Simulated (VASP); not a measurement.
# Match the bands to the compounds

Si and Ge in one structure type (Fd3̄m), both from an LDA calculation by VASP. They differ in one element alone, Si and Ge, which stand in one column of the periodic table. Each panel has its zero at its own valence-band top.

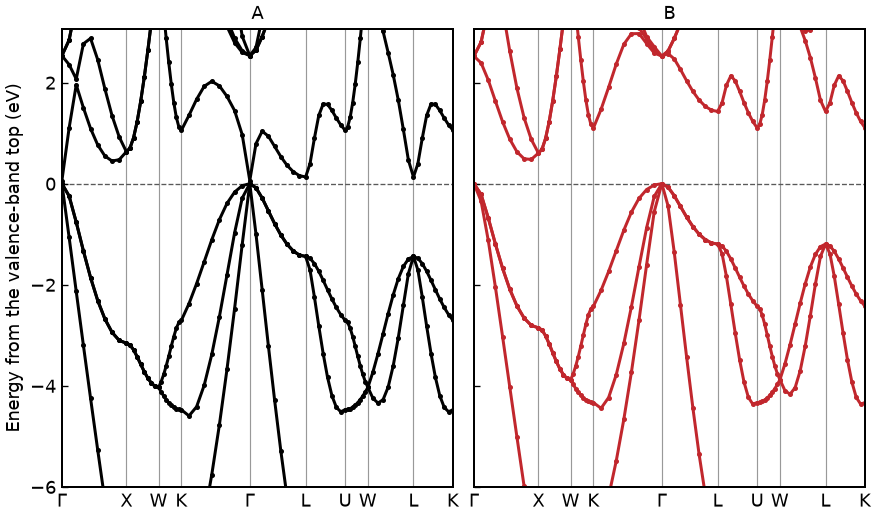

**Which panel shows which compound? The gap falls down the column in these runs.**

A is Ge and B is Si.

```
compound  a (Å)  gap on the path (eV)      kind  valence top                               conduction bottom
      Si   5.43                  0.48  indirect            Γ  between X and Γ (about 11 % of the way from X)
      Ge   5.62                  0.06    direct            Γ                                               Γ
```

Si is indirect and Ge is direct. Spin–orbit coupling is left out, which matters most for the heaviest of them.

Wall times of the underlying runs (VASP, SCF and bands, LDA, 2 atoms), on shared hosts:

| formula | k-mesh | cutoff | hardware | wall time |
| --- | --- | --- | --- | --- |
| Si | 8×8×8 | 350 eV | 8 MPI ranks of AMD EPYC 7R43 (Zen 3) | 5.2 s |
| Ge | 6×6×6 | 360 eV | 8 MPI ranks of Intel Xeon 6975P-C (Granite Rapids) | 4.4 s |
